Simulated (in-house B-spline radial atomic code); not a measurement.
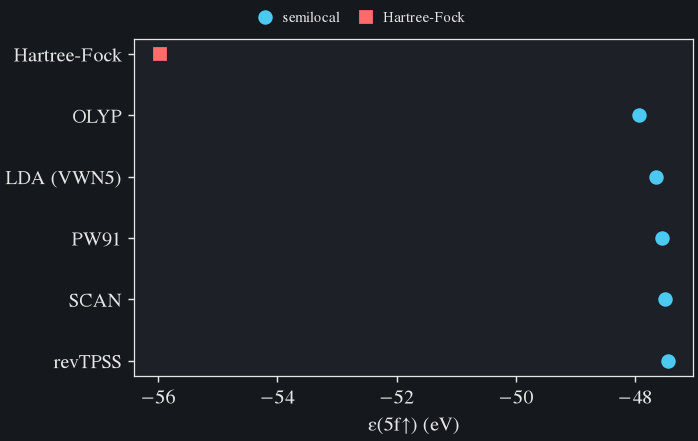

The Cm⁴⁺ ion in the configuration [Rn] 5f6 (high spin). All runs are scalar-relativistic, spin-polarised and spherical, computed with an in-house B-spline radial code (spin-free X2C). Hartree-Fock is the average over the configuration. The plot shows the eigenvalue (eV) of the 5f up orbital by 6 methods.

Question: How much do the methods differ, and in which order?

Answer: The deepest is Hartree-Fock (−56.0) and the shallowest revTPSS (−47.5), a spread of 8.52 eV. In order (eV): Hartree-Fock (−56.0), OLYP (−47.9), LDA (VWN5) (−47.6), PW91 (−47.5), SCAN (−47.5), revTPSS (−47.5). On the whole, exact exchange removes self-interaction and deepens occupied levels.

Timing: 6 timed runs behind this took 0.28 to 0.68 s of wall time each (median 0.43 s), on one thread (processor not recorded).
